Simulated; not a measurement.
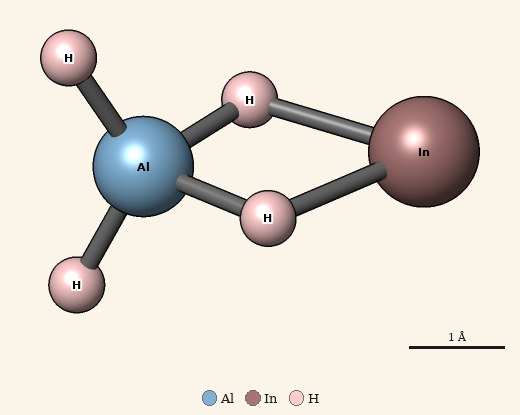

Fig. 1: The structure (ball-and-stick view, seen at a tilt). Sticks mark near contacts. Bond lengths as drawn: Al–H 1.59 to 1.71 Å and H–In 2.11 Å.

# AlInH4: single-point calculation

- system: AlInH4
- method: RKS PBE-D4/def2-TZVPP

The geometry comes from this level: PBE0-D4/def2-TZVP.

**Output**
```
Functional definition: PBE
  name "PBE"
  cite "Perdew, Burke & Ernzerhof, Phys. Rev. Lett. 77, 3865 (1996) doi:10.1103/PhysRevLett.77.3865"
  parent pbe
  parameter kappa = 0.804
  parameter beta = 0.06672455060314922
  exchange = pbe_x(kappa = kappa, mu = beta*pi^2/3)
  correlation = pbe_c(beta = beta)
893 factors; their error is unknown
mean field evaluation 1: about -11829.9763 eV, gradient 2.3e1 eV
mean field evaluation 2: about -11827.0604 eV, gradient 3.5e1 eV
mean field evaluation 4: about -11832.2677 eV, gradient 1.5e0 eV
mean field evaluation 8: about -11832.2655 eV, gradient 2.0e-2 eV
mean field -11832.26548814 eV, -434.8277364916 hartree, gradient 1.7e-5 eV, S^2 0.000000; 0 other end points of the search recorded, 0 dependent functions left out
reference -11832.26553528 eV, -434.8277382240 hartree; 19, 19 occupied and 129, 129 virtual orbitals, 893 factors
Total energy: -11832.37094959 eV, -434.8316121285 hartree
```

This output came from the following input.

**Input**
```yaml
crystal:
  periodic: [false, false, false]
  atoms:
    - {symbol: Al, position_ang: [-0.470471, -0.917460, -0.164222]}
    - {symbol: In, position_ang: [0.710793, 1.788335, 0.104576]}
    - {symbol: H, position_ang: [-1.973634, -1.154523, 0.301737]}
    - {symbol: H, position_ang: [0.463386, -2.052014, -0.776789]}
    - {symbol: H, position_ang: [-0.382069, 0.479443, -1.144725]}
    - {symbol: H, position_ang: [0.385733, -0.073858, 1.050586]}
basis:
  gaussian: {orbitals: def2-TZVPP}
hamiltonian: {xc: pbe, dispersion: d4}
```

Command:
```bash
dft run in.yaml --threads 2 --pin off --events-out ev --progress --plain --max-ram 4352MiB
```

**Key numbers**

| quantity | value |
| --- | --- |
| outcome | converged |
| total energy | −11832.3709 eV |
| mean-field energy | −11832.2655 eV |
| dispersion energy | −0.1054 eV |
| SCF solution under orbital rotations | stable |
| hardware | 2 threads of Arm Neoverse V1, 23 GiB of memory available, shared host |
| wall time | 1.6 s (CPU time 3 s) |
| peak memory | 0.15 GiB |
